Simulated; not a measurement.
# How the atoms of Mg₂Si vibrate

Mg₂Si, cubic, space group Fm3̄m (No. 225). The arrows show how the atoms move in one of the vibrations at the zone centre; half a period later all arrows turn round. Modes computed with PBE by linear response (a plane-wave cutoff of 420 eV and 10 × 10 × 10 k-points), at the computed lattice constants.

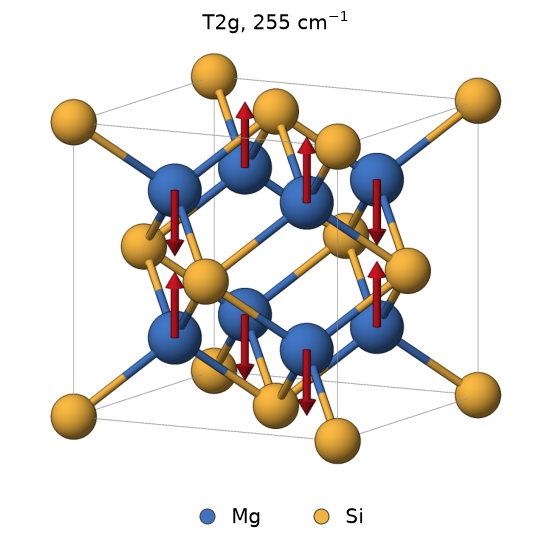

The T2g mode at 255 cm⁻¹ is threefold, so the motion can also point elsewhere; in it the Si atom stays at rest and the Mg atoms move.

Run time: 7.8 s on 4 threads of Arm Neoverse V1, shared host (DFPT phonons, PBE, Mg2Si, 3 atoms, k-mesh 10×10×10, cutoff 420 eV).
